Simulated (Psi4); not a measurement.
# TPSS/aug-cc-pVDZ run of C2H2O (ethenone)

Aim: the vertical ionisation energy of C2H2O (ethenone) at TPSS/aug-cc-pVDZ, from 2 runs. 

The results are computed with Psi4 1.11.

3 further runs of the same task are left out: 2 that didn't finish, 1 set aside as unsound or not needed.

**Measured values to compare with.**

NIST CCCBDB quotes, for the gas: dipole moment 1.42 D.

How close the calculation comes is told below.

## (1) The structure to begin with

C2H2O has 5 atoms, charge 0, and is taken as a singlet. As SMILES, `C=C=O`. The coordinates come from a PBE0-D4/def2-TZVP relaxation.

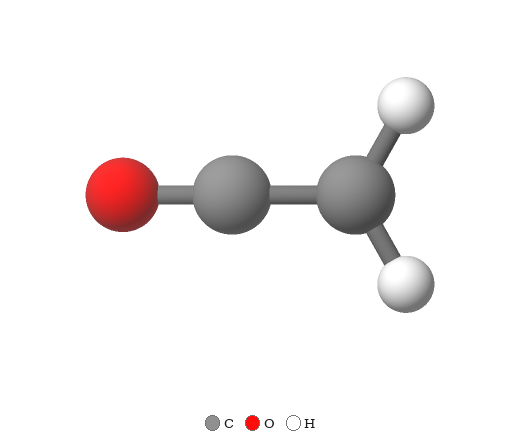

Viewed from a chosen angle; carbon grey, oxygen red, hydrogen white.

## (2) The energy at TPSS/aug-cc-pVDZ

c2h2o.xyz

```xyz
5
C2H2O
C     -0.361800     0.279000    -0.270700
C      0.535300    -0.429800     0.362500
O      1.329000    -1.057000     0.922700
H     -1.204100    -0.217300    -0.729100
H     -0.248500     1.351400    -0.326800
```

run.py

```python
import psi4

psi4.set_memory('1600 MB')
psi4.set_num_threads(1)
psi4.set_output_file('output.dat', False)

with open('c2h2o.xyz') as f:
    atoms = ''.join(f.readlines()[2:])
molecule = psi4.geometry('0 1\n' + atoms + 'symmetry c1\nno_reorient\nno_com')

psi4.set_options({
    'reference': 'rks',
    'puream': True,
    'e_convergence': 1e-09,
    'd_convergence': 1e-08,
    'scf_type': 'pk',
    'dft_radial_points': 99,
    'dft_spherical_points': 590,
})

result = psi4.energy('tpss/aug-cc-pVDZ')
print('E =', round(result, 9))
```

Launch:

```
python run.py
```

output.dat:

```text
[...]
  Running in c1 symmetry.
[...]
  Nuclear repulsion =   58.789494011643441
[...]
  Multiplicity = 1
[...]
  Nalpha       = 11
  Nbeta        = 11
[...]
    Number of basis functions: 87
[...]
   @RKS iter   1:  -152.34425150390530   -2.20790e-01   8.80804e-03 DIIS/ADIIS
[...]
   @RKS iter  10:  -152.64718600698856   -3.07182e-10   8.86110e-09 DIIS
[...]
    Orbital Energies [Eh]
    ---------------------
    Doubly Occupied:
       1A    -18.971228     2A    -10.116648     3A    -10.009343
       4A     -1.058121     5A     -0.726373     6A     -0.497523
       7A     -0.450032     8A     -0.444837     9A     -0.409656
      10A     -0.373706    11A     -0.215946
[...]
  @RKS Final Energy:  -152.64718600698856
   => Energetics <=
    Nuclear Repulsion Energy =             58.7894940116434412
    One-Electron Energy =                -322.5075528314895337
    Two-Electron Energy =                 131.2241731551728492
    DFT Exchange-Correlation Energy =     -20.1533003423153403
    Empirical Dispersion Energy =           0.0000000000000000
    VV10 Nonlocal Energy =                  0.0000000000000000
    Total Energy =                       -152.6471860069885622
[...]
 Multipole Moments:
 ------------------------------------------------------------------------------------
     Multipole            Electronic (a.u.)      Nuclear  (a.u.)        Total (a.u.)
 ------------------------------------------------------------------------------------
 L = 1.  Multiply by 2.5417464519 to convert [e a0] to [Debye]
 Dipole X            :        -19.6902053           19.3137569           -0.3764484
 Dipole Y            :         15.8436841          -15.5462099            0.2974742
 Dipole Z            :        -13.2603825           12.9947017           -0.2656808
 Magnitude           :                                                    0.5484438
[...]
```

The script printed:

```text
E = -152.647186007
```

Wall time 47 s (1 thread of AMD EPYC 7R43 (Zen 3), shared host); peak memory 0.9 GiB.

## (3) The doublet cation at the same level

job.in

```
memory 1.6 GB

molecule {
  1 2
  C     -0.361800     0.279000    -0.270700
  C      0.535300    -0.429800     0.362500
  O      1.329000    -1.057000     0.922700
  H     -1.204100    -0.217300    -0.729100
  H     -0.248500     1.351400    -0.326800
  units angstrom
  symmetry c1
}

set basis aug-cc-pVDZ
set reference uks
set puream true
set e_convergence 1e-09
set d_convergence 1e-08
set scf_type pk
set dft_radial_points 99
set dft_spherical_points 590
set maxiter 200

E, wfn = energy('tpss', return_wfn=True)
oeprop(wfn, 'MAYER_INDICES', 'MULLIKEN_CHARGES', 'QUADRUPOLE')
```

Launch:

```
psi4 -n 1 job.in job.out
```

job.out, cut to the lines that bear on the results:

```text
[...]
  Running in c1 symmetry.
[...]
  Nuclear repulsion =   58.789494011643441
[...]
  Multiplicity = 2
[...]
  Nalpha       = 11
  Nbeta        = 10
[...]
    Number of basis functions: 87
[...]
   @UKS iter   1:  -152.18491173831279   -6.14503e-02   5.34646e-03 ADIIS/DIIS
[...]
   @UKS iter  13:  -152.29519872794845   -1.30740e-12   2.63172e-09 DIIS
[...]
   @S^2 Observed:                7.562404595E-01
[...]
  @UKS Final Energy:  -152.29519872794845
   => Energetics <=
    Nuclear Repulsion Energy =             58.7894940116434412
    One-Electron Energy =                -315.5668436847635121
    Two-Electron Energy =                 124.3139463446042612
    DFT Exchange-Correlation Energy =     -19.8317953994326430
    Empirical Dispersion Energy =           0.0000000000000000
    VV10 Nonlocal Energy =                  0.0000000000000000
    Total Energy =                       -152.2951987279484456
[...]
 Multipole Moments:
 ------------------------------------------------------------------------------------
     Multipole            Electronic (a.u.)      Nuclear  (a.u.)        Total (a.u.)
 ------------------------------------------------------------------------------------
 L = 1.  Multiply by 2.5417464519 to convert [e a0] to [Debye]
 Dipole X            :          1.3144819           -2.3341817           -1.0196999
 Dipole Y            :         -1.0386405            1.8444125            0.8057720
 Dipole Z            :          0.9277695           -1.6474784           -0.7197089
 Magnitude           :                                                    1.4856101
 L = 2.  Multiply by 1.3450342976 to convert [e a0^2] to [Debye ang]
 Quadrupole XX       :        -55.8597439           48.0934343           -7.7663096
 Quadrupole XY       :         32.6467147          -34.0367263           -1.3900116
[...]
  Mulliken Charges: (a.u.)
   Center  Symbol    Alpha    Beta     Spin     Total
       1     C     3.03389  2.21575  0.81815  0.75036
       2     C     2.70945  2.73476 -0.02531  0.55580
       3     O     4.18086  3.88788  0.29298 -0.06874
       4     H     0.53795  0.58085 -0.04290 -0.11880
       5     H     0.53786  0.58077 -0.04291 -0.11863
   Total alpha = 11.00000, Total beta = 10.00000, Total charge =  1.00000
  Mayer Bond Indices:
  Total Bond Index:
[...]
```

It took 98 s on 1 thread of AMD EPYC 7R43 (Zen 3), shared host; peak memory 0.91 GiB.

## (4) What came out

At TPSS/aug-cc-pVDZ:

```
                                          quantity          value
                       singlet C2H2O: total energy  -152.64719 Eh
                      singlet C2H2O: dipole moment         1.39 D
                        singlet C2H2O: HOMO energy       -5.88 eV
                        singlet C2H2O: LUMO energy       -1.92 eV
                      singlet C2H2O: HOMO–LUMO gap        3.95 eV
                      doublet cation: total energy  -152.29520 Eh
doublet cation: HOMO energy (highest over α and β)      -15.34 eV
 doublet cation: LUMO energy (lowest over α and β)      -13.28 eV
                              doublet cation: ⟨S²⟩          0.756
vertical ionisation energy (to the doublet cation)       9.578 eV
```

**Reading.** Removing an electron at fixed nuclei costs 9.58 eV (924 kJ/mol). −ε(HOMO) before ionisation, 5.88 eV, is 3.70 eV below this ionisation energy. At TPSS/aug-cc-pVDZ: The measured dipole moment is 1.42 D (NIST CCCBDB); the computed value is 0.03 D (1.8 %) too low.
